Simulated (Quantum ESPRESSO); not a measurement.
# Pt: phonon dispersion

Pt (space group Fm3̄m, No. 225); a = 3.967 Å. The phonons were computed with PBE in Quantum ESPRESSO from force constants that density-functional perturbation theory gave on 4 × 4 × 4 wavevectors (a plane-wave cutoff of 1143 eV and 16 × 16 × 16 k-points), at the computed lattice constants. The density of states beside it is slightly smoothed.

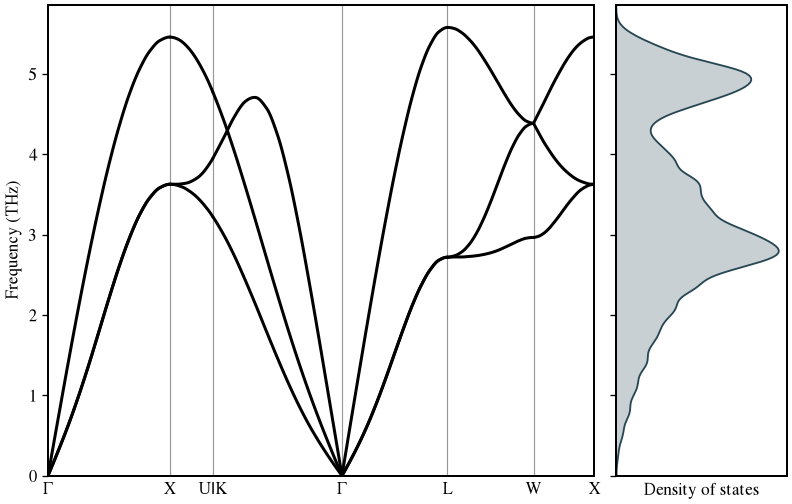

Half of the modes lie below 3.21 THz. Along Γ–X, for example, the two lowest branches coincide: they are the transverse acoustic pair, which reaches 3.63 THz at X. With these modes the heat capacity at 300 K is 97 % of the Dulong–Petit value.

| point | frequencies (THz) |
| --- | --- |
| Γ | 0.00 (3×) |
| X | 3.63 (2×), 5.46 |
| U, K | 3.22, 3.95, 4.78 |
| L | 2.72 (2×), 5.58 |
| W | 2.96, 4.39 (2×) |

Measured cost of this study's runs, whether or not they are used above (PBE, Pt, 1 atom, k-mesh 16×16×16, cutoff 84 Ry, q-mesh 4×4×4), on shared hosts:

| program | run | hardware | wall time |
| --- | --- | --- | --- |
| Quantum ESPRESSO's ph.x | phonons by linear response | 4 MPI ranks of Arm Neoverse V2 | 48 min |
| Quantum ESPRESSO's matdyn.x | phonon dispersion | 1 thread of Arm Neoverse V2 | 0.47 s |

Each time is that of one step. Some steps read the files of earlier runs, which need not all be listed here.

[This study's Quantum ESPRESSO runs used version 7.5.]
